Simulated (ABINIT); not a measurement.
Two runs on MgS (F-43m).

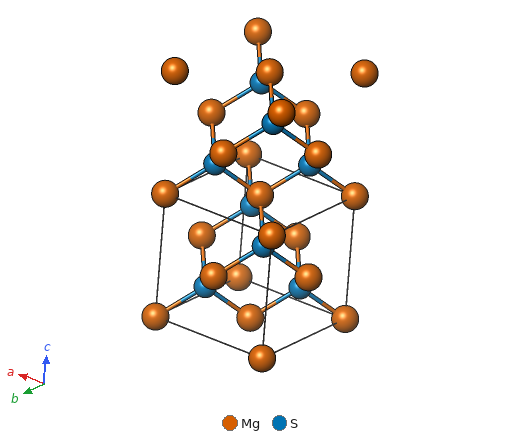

The structure (magnesium orange, sulfur blue). Bonds to atoms that aren't drawn are left out. 1×1×2 conventional cells are drawn. Some periodic images of atoms are drawn too.

```xyz
2
Lattice="0.0000 2.8331 2.8331 2.8331 0.0000 2.8331 2.8331 2.8331 0.0000" Properties=species:S:1:pos:R:3 pbc="T T T"
Mg    0.0000    0.0000    0.0000
S     4.2497    4.2497    4.2497
```

The cell and positions are those that the Materials Project relaxed with its own functionals (PBE, PBE+U or r2SCAN), kept fixed. This is not the form that MgS usually takes at ambient conditions.

The first (ABINIT, G0W0 on LDA, norm-conserving files, 4×4×4 mesh, 26 bands, screening to 87.1 eV, Godby-Needs plasmon pole) moved the gap on the mesh from 3.17 eV to 4.89 eV.

What gap does the second give (ABINIT, QSGW on LDA, norm-conserving files, 4×4×4 mesh, 26 bands, screening to 87.1 eV, Godby-Needs plasmon pole, carried to self-consistency)?

5.83 eV, that is +0.94 eV from the first. Updating levels and orbitals weakens the screening, and without vertex terms the gap overshoots.

The 4×4×4 mesh is coarse for this cell, which bears on the long-range parts of exchange and screening.

In the updated screening the q = 0 part is built from Kohn-Sham bands under a rigid shift, the other q from the quasiparticle levels.

Wall times in the study that this comes from, which may hold more runs than are used here (ABINIT, LDA, MgS, 2 atoms, cutoff 38 Ha), all on 4 MPI ranks of Arm Neoverse V1, shared host:

| run | k-mesh | bands | screening cutoff | frequencies | runs | wall time |
| --- | --- | --- | --- | --- | --- | --- |
| SCF | 6×6×6 | – | – | – | 1 | 9.4 s |
| states at fixed density | 4×4×4 | 30 | – | – | 1 | 5.5 s |
| screening | 4×4×4 | 26 | 3.2 Ha | plasmon pole | 1 | 4.4 s |
| G0W0 self-energy | 4×4×4 | 26 | 3.2 Ha | plasmon pole | 1 | 2.5 s |
| QSGW self-energy, one cycle | 4×4×4 | 26 | 3.2 Ha | plasmon pole | 8 | 45 to 52 s each |
| screening, one cycle | 4×4×4 | 26 | 3.2 Ha | plasmon pole | 14 | 2.4 to 4.2 s each |

Each time is that of one step. Some steps read the files of earlier runs, which need not all be listed here.

[Paths, hosts, dates, memory and timing lines, banners, echoed tables and standing remarks are left out of the program output.]

[Logs are printed without paths, hosts, clocks, repeated set-up lines and the standing remarks that a program may print on its own settings, such as how far it seeks lower states.]

[Runs of the session that timed out or met a known fault of the program may be left out.]

[Hosts, paths, dates, database ids (printed as entryN), source tags and the programs' standing remarks are cut or masked in the printed files.]

[G0W0 gaps are taken among the corrected bands and points alone; a level outside them can change the order at an edge.]

[Where the unnamed code stands beside ABINIT at settings called matched, ABINIT's density can come from a denser mesh and the files from another edition; pairs whose starting gaps differed by over 0.03 eV were left out, so agreement reads better than it is.]
